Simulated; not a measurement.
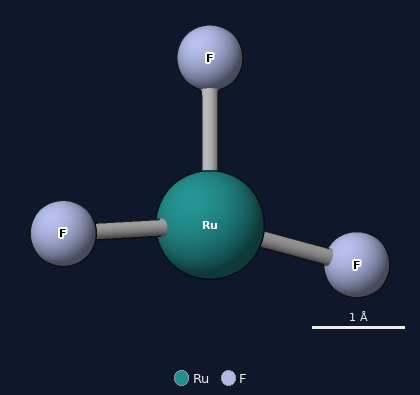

Figure 1. The structure (ball-and-stick view, seen at a tilt). Sticks mark near contacts. Bond lengths as drawn: F–Ru 1.84 to 1.85 Å.

# Single-point calculation, with input and output: RuF3

- system: RuF3, multiplicity 4
- method: UKS PBE0-D4/def2-SVP

The geometry comes from this level: PBE0-D4/def2-TZVP.

Input file
```yaml
crystal:
  periodic: [false, false, false]
  atoms:
    - {symbol: Ru, position_ang: [0.193026, -0.114367, 0.241354]}
    - {symbol: F, position_ang: [0.914113, -1.551885, -0.650591]}
    - {symbol: F, position_ang: [-0.215563, 1.137710, 1.524968]}
    - {symbol: F, position_ang: [-0.891575, 0.528541, -1.115732]}
basis:
  gaussian: {orbitals: def2-SVP, initial_orbitals: start.molden}
magnetization: {spin_polarized: true, initial_magnetization: 3}
hamiltonian: {xc: pbe0, dispersion: d4}
output: {orbitals: {seedname: orbitals}}
```

Command:
```bash
dft run in.yaml --threads 4 --pin off --events-out ev --progress --plain --max-ram 3916MiB
```

Output
```
Functional definition: PBE0
  name "PBE0"
  cite "Adamo & Barone, J. Chem. Phys. 110, 6158 (1999) doi:10.1063/1.478522"
  cite "Perdew, Burke & Ernzerhof, Phys. Rev. Lett. 77, 3865 (1996) doi:10.1103/PhysRevLett.77.3865"
  parent pbe
  parameter a = 0.25
  parameter kappa = 0.804
  parameter beta = 0.06672455060314922
  exchange = (1 - a)*pbe_x(kappa = kappa, mu = beta*pi^2/3) + a*exact_x
  correlation = pbe_c(beta = beta)
710 factors; integrals over basis functions are off by at most 4.7e-4 eV
mean field evaluation 1: about -10717.7939 eV, gradient 8.1e0 eV
mean field evaluation 2: about -10717.9571 eV, gradient 1.2e-1 eV
mean field evaluation 4: about -10718.1003 eV, gradient 8.8e-4 eV
mean field evaluation 8: about -10718.1003 eV, gradient 2.2e-5 eV
mean field evaluation 16: about -10717.9183 eV, gradient 3.1e0 eV
mean field evaluation 32: about -10718.1003 eV, gradient 2.0e-3 eV
mean field -10718.10027328 eV, -393.8829200536 hartree, gradient 3.3e-6 eV, S^2 3.758816; 7 other end points of the search recorded, 0 dependent functions left out
reference -10718.10031641 eV, -393.8829216389 hartree; 23, 20 occupied and 50, 53 virtual orbitals, 710 factors
Total energy: -10718.15238675 eV, -393.8848351883 hartree
```

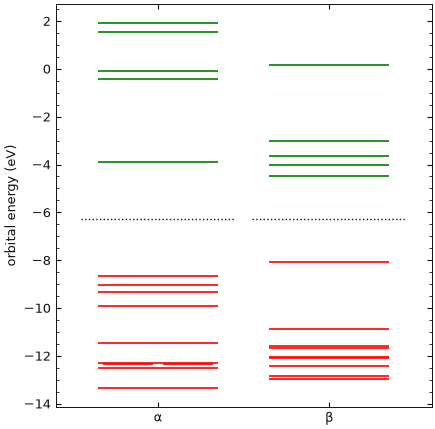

Figure 2. Orbital energies near the frontier for α and β spins; the dotted line parts filled from empty levels, and levels within 0.02 eV of each other stand side by side. α: highest filled −8.68 eV, lowest empty −3.91 eV, 4.77 eV apart; β: highest filled −8.09 eV, lowest empty −4.46 eV, 3.63 eV apart.

Results in brief

```tsv
quantity	value
outcome	converged
total energy	−10718.1524 eV
mean-field energy	−10718.1003 eV
dispersion energy	−0.0521 eV
⟨S²⟩	3.759
SCF solution under orbital rotations	stable
HOMO (either spin)	−8.09 eV
LUMO (either spin)	−4.46 eV
hardware	4 threads of Arm Neoverse V2, 23 GiB of memory available, shared host
wall time	2.9 s (CPU time 11 s)
peak memory	0.18 GiB
```
